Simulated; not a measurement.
# Na on Al (Aluminum) (100), part 2 of 4

This session takes Al (Aluminum) and sets out to prepare the clean (100) slab, then find where and how strongly Na adsorbs.

DFT PBE, scalar-relativistic, plane waves, PAW. Earlier steps stand in the parts before.

## (4) Na put at a top (Al) site

Contents of input.yaml:

```yaml
crystal:
  lattice:
    - [4.0414568106, 0.0, 0.0]
    - [0.0, 4.0414568106, 0.0]
    - [0.0, 0.0, 25.0621852159]
  atoms:
    - { symbol: Al, position: [0.0, 0.5, 0.3391563795] }
    - { symbol: Al, position: [0.5, 0.0, 0.3391563795] }
    - { symbol: Al, position: [0.5, 0.5, 0.4197849595] }
    - { symbol: Al, position: [0.0, 0.0, 0.4197849595] }
    - { symbol: Al, position: [0.0, 0.5, 0.5032731985] }
    - { symbol: Al, position: [0.5, 0.0, 0.5032731985] }
    - { symbol: Al, position: [0.5, 0.5, 0.5857247855] }
    - { symbol: Al, position: [0.0, 0.0, 0.5857247855] }
    - { symbol: Na, position: [0.5, 0.5, 0.700638947] }
basis:
  ecutwfc: 420
kpoints:
  mp_grid: { grid: [7, 7, 1] }
hamiltonian:
  xc: pbe
scf:
  occupations: { method: gaussian, width: 0.1 }
output:
  forces: true
  eigenvalues: true
  write_density: true
  write_potential: true
  elf: true
  volumetric_format: npy
relax:
  adjacent_minimum: "off"
  f_tol: 0.03
  max_steps: 70
  constraints: [{ sites: [0, 1, 2, 3] }]
efield:
  axis: 3
  dipole_correction: true
```

Launch:

```sh
$ dft run input.yaml --threads 1 --pin off --max-ram 2560MiB --backend cpu --events-out ev --progress --plain --runs-dir out
```

What it wrote:

```text
Warning: RAYON_NUM_THREADS=1 ignored (pool sized by the plan → 1); use --threads N
Engine: dft, x86_64-unknown-linux-gnu
Pseudopotentials: kind: paw
Pseudopotential: Al, paw, valence charge 3, recommended cutoff 420 eV (normal), Al.paw
Pseudopotential: Na, paw, valence charge 9, recommended cutoff 420 eV (normal), Na.paw
Functional definition: PBE
  parameter kappa = 0.804
  parameter beta = 0.06672455060314922
  exchange = pbe_x(kappa = kappa, mu = beta*pi^2/3)
  correlation = pbe_c(beta = beta)
Crystal: 9 atoms, lattice volume = 409.350 Å³
Basis set: ecut = 420 eV, 8067 PW (Γ), exchange–correlation on 60×60×360 points (8 copies of the dense FFT grid, shifted against one another)
Bands: 26, of which v1, the nominal top of the filled ones, is band 17 counted from 1 (16 counted from 0)
Symmetry: 8 space group operations
Space group: P4mm (ITA 99), of the structure as read, at distance tolerance 7.4e-5 Å
k-points: 10 of 49
Non-local potential: Al, projectors of the file, l = 0: 2, l = 1: 2, l = 2: 1
Non-local potential: Na, projectors of the file, l = 0: 3, l = 1: 2, l = 2: 1
PAW form: soft (Blöchl's): semilocal exchange-correlation on the pseudo side does not see the compensation charge
PAW one-centre angular grid: Al, 110 points (default); XC on 64 Gauss nodes
PAW one-centre angular grid: Na, 110 points (default); XC on 64 Gauss nodes
Initial density: superposition of atomic densities (neutral atoms: chi_scale 0, normalization atom), corrected by the library's trained network
Initial wavefunctions: pseudopotential atomic-orbital guess
Functional: x = pbe(κ = 0.804, μ = 0.2195149727645171), c = pbe(β = 0.06672455060314922)
SCF iter   1: F=—  HF=-5784.542008 eV  |F-HF|=—  |Δ(HF+E_count)|=         —  Δρ=1.22e-3  dr2=1.23e-1  ethr=1.77e-3  p=0.120 e·Å  D=5.30e-2 V/Å  ΔV_dip=-1.33 eV  dr2_dipole=2.59e-3  V_vac-E_F(+/−)=2.81/4.14 eV  ⟨swp⟩=10.5  Hψ=1710  notcnv=0
efield: sawtooth ramp at fractional position 0.9699 (placed from the atoms, in the widest stretch of the axis that holds none; the zero of the levels goes with the place), width 0.1000; the density the first Hamiltonian is built on has a dipole p = 0.120 e·Å; the dipole correction subtracts the counter field D = 5.30e-2 V/Å, which shifts the + side's vacuum level by -1.33 eV against the − side's; the planar-averaged density in the ramp window peaks in size at 7.2e-5 e/Å³
preconditioner: auto → LDOS  [insulator: Δε(μ)=0.121 eV  Ē_g=5.902 eV  σ=0.100 eV  W_gap=0.56  n_scr=42 (ndim 8)  ℏωp=9.2 eV  f_vac=0.455  D(μ)=4.61/eV (n_scr^D=10)  ε∞_Penn≈3.4  β→1.0]
SCF iter   2: F=—  HF=-5784.538539 eV  |F-HF|=—  |Δ(HF+E_count)|=   3.47e-3  Δρ=3.81e-4  dr2=5.57e-3  ethr=3.74e-4  p=0.137 e·Å  D=6.04e-2 V/Å  ΔV_dip=-1.51 eV  dr2_dipole=1.89e-3  V_vac-E_F(+/−)=2.85/4.36 eV  ⟨swp⟩=1.4  Hψ=344  notcnv=0  defer=6
SCF iter   3: F=—  HF=-5784.538295 eV  |F-HF|=—  |Δ(HF+E_count)|=   2.44e-4  Δρ=1.94e-4  dr2=1.22e-3  ethr=1.69e-5  p=0.133 e·Å  D=5.88e-2 V/Å  ΔV_dip=-1.47 eV  dr2_dipole=2.48e-4  V_vac-E_F(+/−)=2.85/4.32 eV  ⟨swp⟩=2.2  Hψ=340  notcnv=0  defer=6
iter 4 did not close the SCF: its close was put off for the readings that it lacked (scf_convergence_deferred on its scf_iter line)
SCF iter   4: F=-5784.538276 eV  HF=-5784.538290 eV  |F-HF|=1.33e-5  |Δ(HF+E_count)|=   5.41e-6  Δρ=3.23e-5  dr2=2.08e-5  ethr=3.70e-6  p=0.134 e·Å  D=5.90e-2 V/Å  ΔV_dip=-1.48 eV  dr2_dipole=8.38e-6  V_vac-E_F(+/−)=2.85/4.33 eV  ⟨swp⟩=2.3  Hψ=321  notcnv=0  defer=6
iter 5 did not close the SCF: its close was put off for the readings that it lacked (scf_convergence_deferred on its scf_iter line)
SCF iter   5: F=-5784.538290 eV  HF=-5784.538295 eV  |F-HF|=4.86e-6  |Δ(HF+E_count)|=   5.57e-6  Δρ=1.13e-5  dr2=4.50e-6  ethr=6.31e-8  p=0.133 e·Å  D=5.89e-2 V/Å  ΔV_dip=-1.48 eV  dr2_dipole=2.61e-6  V_vac-E_F(+/−)=2.85/4.33 eV  ⟨swp⟩=2.1  Hψ=372  notcnv=0  defer=6
SCF iter   6: F=-5784.538296 eV  HF=-5784.538296 eV  |F-HF|=1.39e-7  |Δ(HF+E_count)|=   1.05e-6  Δρ=4.59e-6  dr2=4.06e-7  ethr=1.36e-8  p=0.133 e·Å  D=5.89e-2 V/Å  ΔV_dip=-1.48 eV  dr2_dipole=3.05e-8  V_vac-E_F(+/−)=2.85/4.33 eV  ⟨swp⟩=18.4  Hψ=2389  notcnv=0
SCF 1 converged in 6 iterations: F = -5784.538296 eV  dr2 = 4.06e-7
relax step   1: F+E_penalty+E_count = -5784.53829621 eV  Δ(F+E_penalty+E_count) = +0.000e0 eV  max|allowed force component| = 4.116e-1 eV/Å  Δτ_max = 0.0000 Å  (6 SCF iters, dr2 threshold 2.25e-5 eV, accepted)
Initial density: handed on by an earlier stage of this run
Initial wavefunctions: those handed on with the density
iter 1 solved again at ethr=9.67e-5 eV; its pass at ethr=3.10e-3 eV (dr2=3.19e-2 eV) is discarded
SCF iter   1: F=—  HF=-5784.581016 eV  |F-HF|=—  |Δ(HF+E_count)|=         —  Δρ=1.22e-3  dr2=2.79e-2  ethr=9.67e-5  p=0.133 e·Å  D=5.89e-2 V/Å  ΔV_dip=-1.48 eV  dr2_dipole=2.73e-3  V_vac-E_F(+/−)=2.85/4.33 eV  ⟨swp⟩=1.8  Hψ=1138  notcnv=0  defer=22
efield: sawtooth ramp at fractional position 0.9699 (handed on by an earlier solve), width 0.1000; the density the first Hamiltonian is built on has a dipole p = 0.133 e·Å; the dipole correction subtracts the counter field D = 5.89e-2 V/Å, which shifts the + side's vacuum level by -1.48 eV against the − side's; the planar-averaged density in the ramp window peaks in size at 1.4e-5 e/Å³
preconditioner: auto → LDOS  [insulator: Δε(μ)=0.144 eV  Ē_g=5.954 eV  σ=0.100 eV  W_gap=0.67  n_scr=42 (ndim 8)  ℏωp=9.2 eV  f_vac=0.458  D(μ)=2.87/eV (n_scr^D=8)  ε∞_Penn≈3.4  β→1.0]
SCF iter   2: F=—  HF=-5784.577355 eV  |F-HF|=—  |Δ(HF+E_count)|=   3.66e-3  Δρ=4.79e-4  dr2=3.63e-3  ethr=8.46e-5  p=0.137 e·Å  D=6.07e-2 V/Å  ΔV_dip=-1.52 eV  dr2_dipole=3.80e-6  V_vac-E_F(+/−)=2.80/4.32 eV  ⟨swp⟩=2.0  Hψ=356  notcnv=0  defer=22
SCF iter   3: F=—  HF=-5784.576695 eV  |F-HF|=—  |Δ(HF+E_count)|=   6.60e-4  Δρ=1.34e-4  dr2=3.51e-4  ethr=1.10e-5  p=0.137 e·Å  D=6.06e-2 V/Å  ΔV_dip=-1.52 eV  dr2_dipole=6.33e-5  V_vac-E_F(+/−)=2.80/4.32 eV  ⟨swp⟩=2.0  Hψ=367  notcnv=0  defer=22
SCF iter   4: F=—  HF=-5784.576638 eV  |F-HF|=—  |Δ(HF+E_count)|=   5.73e-5  Δρ=2.79e-5  dr2=1.43e-5  ethr=1.06e-6  p=0.137 e·Å  D=6.08e-2 V/Å  ΔV_dip=-1.52 eV  dr2_dipole=3.45e-7  V_vac-E_F(+/−)=2.80/4.32 eV  ⟨swp⟩=2.1  Hψ=370  notcnv=0  defer=22
SCF iter   5: F=-5784.576639 eV  HF=-5784.576639 eV  |F-HF|=1.94e-7  |Δ(HF+E_count)|=   1.75e-6  Δρ=1.01e-5  dr2=1.59e-6  ethr=3.21e-8  p=0.138 e·Å  D=6.08e-2 V/Å  ΔV_dip=-1.52 eV  dr2_dipole=1.71e-7  V_vac-E_F(+/−)=2.80/4.32 eV  ⟨swp⟩=21.0  Hψ=2472  notcnv=0
WARN: efield: at this solve's end the planar-averaged density reaches 1.30e-5 e/Å³ inside the ramp window [0.9300, 0.1098] (bound 1e-5 e/Å³); by the running means of the window's planes the mean density over a ramp is at most 1.00e-5 e/Å³, which is held to the bound (the quickstart, § The vacuum guard, A window that rings); the window's nearer edge stands 5.75 Å from this solve's nearest atom along the axis. Its work functions, free energy, forces, stress, dipole, levels and responses can be off, and this figure does not tell by how much. A short vacuum, a low `basis.ecutwfc` or `basis.ecutrho_ratio` and negative occupations (`scf.occupations.method`) can put density there. See the manual's quickstart, § The vacuum guard
SCF 2 converged in 5 iterations: F = -5784.576639 eV  dr2 = 1.59e-6
relax step   2: F+E_penalty+E_count = -5784.57663947 eV  Δ(F+E_penalty+E_count) = -3.834e-2 eV  max|allowed force component| = 1.283e-1 eV/Å  Δτ_max = 0.1130 Å  (5 SCF iters, dr2 threshold 1.06e-5 eV, accepted)
SCF iter   1: F=—  HF=-5784.584029 eV  |F-HF|=—  |Δ(HF+E_count)|=         —  Δρ=6.78e-4  dr2=1.10e-2  ethr=1.83e-4  p=0.138 e·Å  D=6.08e-2 V/Å  ΔV_dip=-1.52 eV  dr2_dipole=3.08e-5  V_vac-E_F(+/−)=2.78/4.31 eV  ⟨swp⟩=3.5  Hψ=695  notcnv=0  defer=16
efield: sawtooth ramp at fractional position 0.9699 (handed on by an earlier solve), width 0.1000; the density the first Hamiltonian is built on has a dipole p = 0.138 e·Å; the dipole correction subtracts the counter field D = 6.08e-2 V/Å, which shifts the + side's vacuum level by -1.52 eV against the − side's; the planar-averaged density in the ramp window peaks in size at 1.3e-5 e/Å³
preconditioner: auto → LDOS  [metal: Δε(μ)=0.048 eV  Ē_g=5.933 eV  σ=0.100 eV  W_gap=0.26  n_scr=42 (ndim 8)  ℏωp=9.2 eV  f_vac=0.459  D(μ)=4.42/eV (n_scr^D=10)  β→1.0]
SCF iter   2: F=—  HF=-5784.582430 eV  |F-HF|=—  |Δ(HF+E_count)|=   1.60e-3  Δρ=3.21e-4  dr2=1.00e-3  ethr=3.32e-5  p=0.138 e·Å  D=6.11e-2 V/Å  ΔV_dip=-1.53 eV  dr2_dipole=5.23e-6  V_vac-E_F(+/−)=2.79/4.32 eV  ⟨swp⟩=2.2  Hψ=428  notcnv=0  defer=17
SCF iter   3: F=—  HF=-5784.582274 eV  |F-HF|=—  |Δ(HF+E_count)|=   1.56e-4  Δρ=8.93e-5  dr2=1.59e-4  ethr=3.04e-6  p=0.138 e·Å  D=6.08e-2 V/Å  ΔV_dip=-1.52 eV  dr2_dipole=1.35e-5  V_vac-E_F(+/−)=2.79/4.31 eV  ⟨swp⟩=2.2  Hψ=362  notcnv=0  defer=17
SCF iter   4: F=—  HF=-5784.582253 eV  |F-HF|=—  |Δ(HF+E_count)|=   2.15e-5  Δρ=2.00e-5  dr2=6.91e-6  ethr=4.82e-7  p=0.138 e·Å  D=6.10e-2 V/Å  ΔV_dip=-1.53 eV  dr2_dipole=4.10e-7  V_vac-E_F(+/−)=2.78/4.31 eV  ⟨swp⟩=2.2  Hψ=357  notcnv=0  defer=17
SCF iter   5: F=-5784.582253 eV  HF=-5784.582253 eV  |F-HF|=3.02e-7  |Δ(HF+E_count)|=   3.60e-7  Δρ=6.30e-6  dr2=1.03e-6  ethr=3.12e-9  p=0.138 e·Å  D=6.11e-2 V/Å  ΔV_dip=-1.53 eV  dr2_dipole=4.07e-7  V_vac-E_F(+/−)=2.78/4.31 eV  ⟨swp⟩=21.1  Hψ=2419  notcnv=0
SCF 3 converged in 5 iterations: F = -5784.582253 eV  dr2 = 1.03e-6
relax step   3: F+E_penalty+E_count = -5784.58225273 eV  Δ(F+E_penalty+E_count) = -5.613e-3 eV  max|allowed force component| = 3.173e-2 eV/Å  Δτ_max = 0.0746 Å  (5 SCF iters, dr2 threshold 1.03e-6 eV, accepted)
SCF iter   1: F=—  HF=-5784.582504 eV  |F-HF|=—  |Δ(HF+E_count)|=         —  Δρ=1.18e-4  dr2=5.92e-4  ethr=1.21e-5  p=0.138 e·Å  D=6.11e-2 V/Å  ΔV_dip=-1.53 eV  dr2_dipole=1.96e-4  V_vac-E_F(+/−)=2.78/4.31 eV  ⟨swp⟩=2.0  Hψ=615  notcnv=0  defer=21
efield: sawtooth ramp at fractional position 0.9699 (handed on by an earlier solve), width 0.1000; the density the first Hamiltonian is built on has a dipole p = 0.138 e·Å; the dipole correction subtracts the counter field D = 6.11e-2 V/Å, which shifts the + side's vacuum level by -1.53 eV against the − side's; the planar-averaged density in the ramp window peaks in size at 1.3e-5 e/Å³
preconditioner: auto → LDOS  [metal: Δε(μ)=0.069 eV  Ē_g=5.931 eV  σ=0.100 eV  W_gap=0.37  n_scr=42 (ndim 8)  ℏωp=9.2 eV  f_vac=0.458  D(μ)=3.99/eV (n_scr^D=10)  β→1.0]
SCF iter   2: F=—  HF=-5784.582459 eV  |F-HF|=—  |Δ(HF+E_count)|=   4.45e-5  Δρ=5.34e-5  dr2=4.44e-5  ethr=1.80e-6  p=0.138 e·Å  D=6.10e-2 V/Å  ΔV_dip=-1.53 eV  dr2_dipole=4.61e-7  V_vac-E_F(+/−)=2.78/4.31 eV  ⟨swp⟩=1.7  Hψ=386  notcnv=0  defer=21
SCF iter   3: F=—  HF=-5784.582397 eV  |F-HF|=—  |Δ(HF+E_count)|=   6.27e-5  Δρ=1.51e-5  dr2=6.12e-6  ethr=1.35e-7  p=0.138 e·Å  D=6.10e-2 V/Å  ΔV_dip=-1.53 eV  dr2_dipole=2.06e-7  V_vac-E_F(+/−)=2.78/4.31 eV  ⟨swp⟩=2.0  Hψ=347  notcnv=0  defer=21
SCF iter   4: F=—  HF=-5784.582396 eV  |F-HF|=—  |Δ(HF+E_count)|=   4.03e-7  Δρ=4.11e-6  dr2=5.14e-7  ethr=1.85e-8  p=0.138 e·Å  D=6.10e-2 V/Å  ΔV_dip=-1.53 eV  dr2_dipole=3.42e-9  V_vac-E_F(+/−)=2.78/4.31 eV  ⟨swp⟩=1.8  Hψ=285  notcnv=0  defer=21
SCF iter   5: F=-5784.582396 eV  HF=-5784.582396 eV  |F-HF|=8.69e-9  |Δ(HF+E_count)|=   7.93e-8  Δρ=1.17e-6  dr2=5.82e-8  ethr=3.03e-10  p=0.138 e·Å  D=6.11e-2 V/Å  ΔV_dip=-1.53 eV  dr2_dipole=1.03e-10  V_vac-E_F(+/−)=2.78/4.31 eV  ⟨swp⟩=16.6  Hψ=2060  notcnv=0
SCF 4 converged in 5 iterations: F = -5784.582396 eV  dr2 = 5.82e-8
relax step   4: F+E_penalty+E_count = -5784.58239625 eV  Δ(F+E_penalty+E_count) = -1.435e-4 eV  max|allowed force component| = 1.990e-2 eV/Å  Δτ_max = 0.0095 Å  (5 SCF iters, accepted)
WARN: The output density's exchange-correlation potential varies sharply where the density is thin. Do not read a vacuum level from v_tot or v_xc, or from such a field of the output density. On a cell that repeats whose density bears no net charge and no dipole along the vacuum's axis use v_es (v_loc + v_h of the components); under efield.dipole_correction with no amplitude use v_es + v_field, which holds any external_charges[].barrier, or the levels of the report's work_function block, which leave it out; under a non-zero efield.amplitude the vacuum is tilted and has no level; on a cell that repeats and bears such a dipole with no correction it is tilted too, and efield.dipole_correction with no amplitude gives each side of its ramp a level where efield: is served; in a cell that repeats whose density bears a net charge (total_charge, or a fill off its count) it is curved and has none; of a slab under crystal.periodic whose density bears no net charge use v_es, which has a level on each side, short of where the two are joined; of another it falls or rises all the way out and has none; of a slab beside external_charges read slab_vacuum_level instead, which it has where they leave it neutral. The grid or the basis barely resolves most such structure, and the values can differ between equally converged runs; as a rule a tighter scf.convergence.dr2_threshold does not remove it. Where the density itself ripples (under the LDA too) a higher basis.ecutwfc lessens it. The files hold the spikes' plane waves up to the density's cutoff. Files: v_tot_of_output_density and the like, and their columns of v_z.tsv (output.write_potential); v_xc_of_output_density and the like, and their columns of v_comp_z.tsv (output.write_potential_components). Measured: with its Gaussian average of σ = 0.25 Å subtracted twice, the exchange-correlation potential is over 0.1 eV at 4 of the grid points where the equally averaged density (valence and model cores) is under 1e-3 e/Å³, and 0.105 eV at the most among them, at an averaged density of 3.4e-8 e/Å³. The input density's (outcome.potential() and, of a run that writes arrays, v_tot and v_xc) is over 0.1 eV, so measured, at 2 points of its own thin density, 0.140 eV at the most. See output.write_potential in the manual, Limitations
SCF converged after 5 iterations
Free energy (F): -5784.582396 eV
Harris-Foulkes:  -5784.582396 eV  (|F-HF|=8.69e-9)
Internal energy: -5784.562356 eV  (E = F + TS)
E sigma→0 (E₀):  -5784.572376 eV
Entropy (-TS):   -0.020040 eV (-2.227 meV/atom)
Fermi energy:    0.712022 eV
Dipole field:    D = 0.061095 V/Å  (p = 0.138210 e·Å, saw-weighted, corrected)
Work function:   Φ+ = 2.7783 eV   Φ− = 4.3097 eV
Levels:          The Fermi level and band energies are counted from a zero that moves with the ramp; work functions are not
--- Per-component energies (eV) ---
  E_band       = -334.046593
  E_kinetic    = 291.118628
  E_local      = -8861.653831  (includes V_loc(G=0)·N_el)
  E_nonlocal   = 199.001881
  E_hartree    = 4189.721041
  E_xc         = -350.097155
  E_vxc        = -272.713366  (∫ρ·V_xc dr)
  E_paw        = -4001.429340  (= ΣΔE_a)
  E_vpaw       = -68.915147  (= ΣTr[D̂ρ^β])
  E_aug_tail   = -0.000047  (compensation charges beyond the density's cutoff)
  E_efield     = 0.004222  (sawtooth field / dipole correction)
  E_vefield    = -0.307335  (∫n·V_field dr)
  E_ewald      = 2748.772245
  E_smearing   = -0.020040  (= −TS)
  E_closure    = 0.000000  (closes the sum)
  Σ components = -5784.582396   (vs F -5784.582396, Δ=0.00e0)
--- Forces (eV/Å), atoms counted from 1 ---
  atom   1  Al     0.00000000     0.00000000    -0.14132341
  atom   2  Al     0.00000000     0.00000000    -0.14132341
  atom   3  Al     0.00000000     0.00000000     0.12630116
  atom   4  Al    -0.00000000     0.00000000     0.17521248
  atom   5  Al     0.00000000     0.00000000    -0.00475608
  atom   6  Al     0.00000000     0.00000000    -0.00475608
  atom   7  Al    -0.00000000     0.00000000    -0.01990044
  atom   8  Al     0.00000000     0.00000000    -0.00588484
  atom   9  Na    -0.00000000     0.00000000     0.01647783
  max |Σ_I F_I| component: 4.72e-5 eV/Å
--- Band table (eV; the first three rows and the last of 10) ---
  k-point 0: bands = ["-52.6704", "-24.5910", "-24.5822", "-24.5822", "-9.8188", "-8.5455", "-6.4503", "-3.8941", "-1.7732", "-1.6420", "-1.6420", "-0.4753", "-0.4753", "-0.3240", "-0.2959", "-0.0040", "0.9890", "1.0274", "1.5178", "1.5178", "1.8301", "2.8033", "3.0200", "3.1482", "3.9489", "3.9489"]
  k-point 1: bands = ["-52.6704", "-24.5909", "-24.5836", "-24.5821", "-9.6347", "-8.3628", "-6.2692", "-3.7195", "-3.3539", "-2.1424", "-1.5932", "-1.4730", "-0.3065", "-0.1225", "-0.1075", "0.1722", "1.1352", "1.6869", "1.7794", "1.9915", "2.2804", "2.9515", "3.2868", "3.3277", "4.1007", "4.1043"]
  k-point 2: bands = ["-52.6703", "-24.5906", "-24.5868", "-24.5818", "-9.0837", "-7.8164", "-5.7273", "-5.2847", "-4.0495", "-3.1678", "-1.9984", "-1.0695", "-0.9660", "0.1991", "0.3497", "0.5720", "0.7339", "1.6578", "2.1936", "2.4468", "2.6019", "2.6644", "3.7092", "3.7570", "3.8233", "4.1912"]
  k-point 9: bands = ["-52.6701", "-24.5897", "-24.5886", "-24.5886", "-6.5421", "-5.3600", "-5.2880", "-5.2135", "-4.1003", "-4.0302", "-3.9773", "-3.2341", "-2.7961", "-2.0409", "-1.9665", "-0.9613", "-0.4766", "0.4792", "0.5890", "1.1852", "2.0201", "2.5848", "2.7737", "3.3092", "3.8120", "4.3448"]
--- Relaxed structure (4 steps of the walk, 4 accepted, 0 SCFs on fresh bases) ---
  F+E_penalty+E_count = -5784.58239625 eV   max|allowed force component| = 1.990e-2 eV/Å
  atoms:
    - { symbol: Al, position: [0.0, 0.5, 0.3391563795] }
    - { symbol: Al, position: [0.5, 0.0, 0.3391563795] }
    - { symbol: Al, position: [0.5, 0.5, 0.4197849595] }
    - { symbol: Al, position: [0.0, 0.0, 0.4197849595] }
    - { symbol: Al, position: [7.445992074472513e-37, 0.5, 0.5037190681806383] }
    - { symbol: Al, position: [0.5, 0.0, 0.5037190681806383] }
    - { symbol: Al, position: [0.5, 0.5, 0.5804073593235621] }
    - { symbol: Al, position: [3.7229960372362566e-37, 0.0, 0.5926168642513207] }
    - { symbol: Na, position: [0.5, 0.5, 0.6964245728362543] }
```

It took 11 s on 1 thread of AMD EPYC 9R05 (Zen 5), shared host; peak memory 0.54 GiB.

Relaxation path:

```csv
step,energy from step 1 (eV/cell),largest force component (eV/Å)
1,0.0000,0.4116
2,-0.0383,0.1283
3,-0.0440,0.0317
4,-0.0441,0.0199
```

Step 1 is the start.

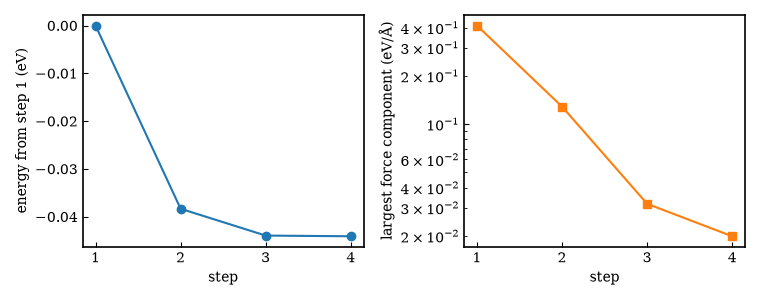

Energy and largest force along the relaxation.

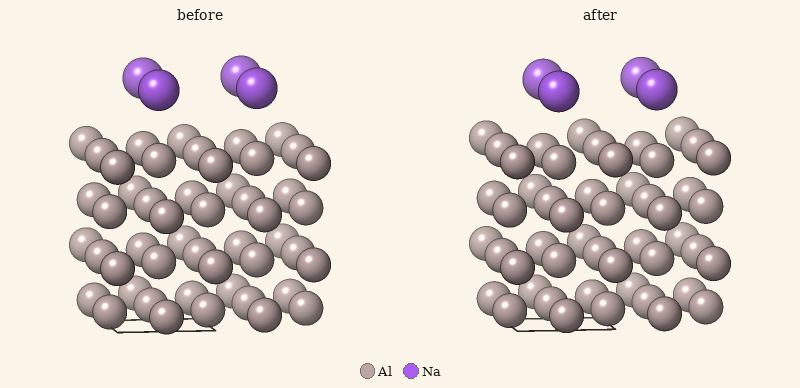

The structure before (left) and after (right) the relaxation, drawn at the same scale.

This gives work function 2.78 eV (top face), 4.31 eV (bottom face); dipole along +c 0.138 e·Å per cell.

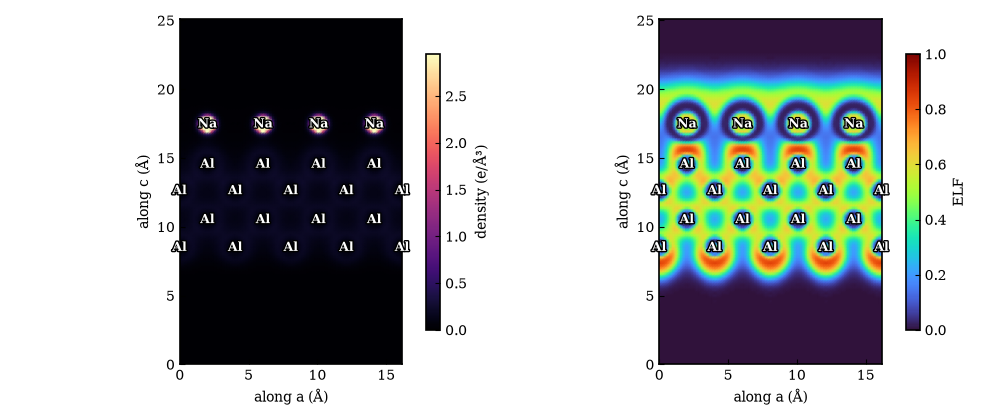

Density (left) and ELF (right) in a lattice plane of the grid's cell (edges 4.04 and 25.06 Å, at 0.500 of the third edge), which holds Al and Na. Only atoms in the plane are labelled; the density scale stops at 2.95 e/Å³. Both are smooth fields of the valence electrons: close to the nuclei they are not physical.

Maxima of ELF outside the ion cores: 0.86 beside Al, off the lines to its neighbours, 1.1 Å from Al; 0.84 on the Al–Na line, 1.2 Å from Al; 0.68 on the Al–Al line, 1.1 Å from Al.

(Continued in part 3 of 4.)
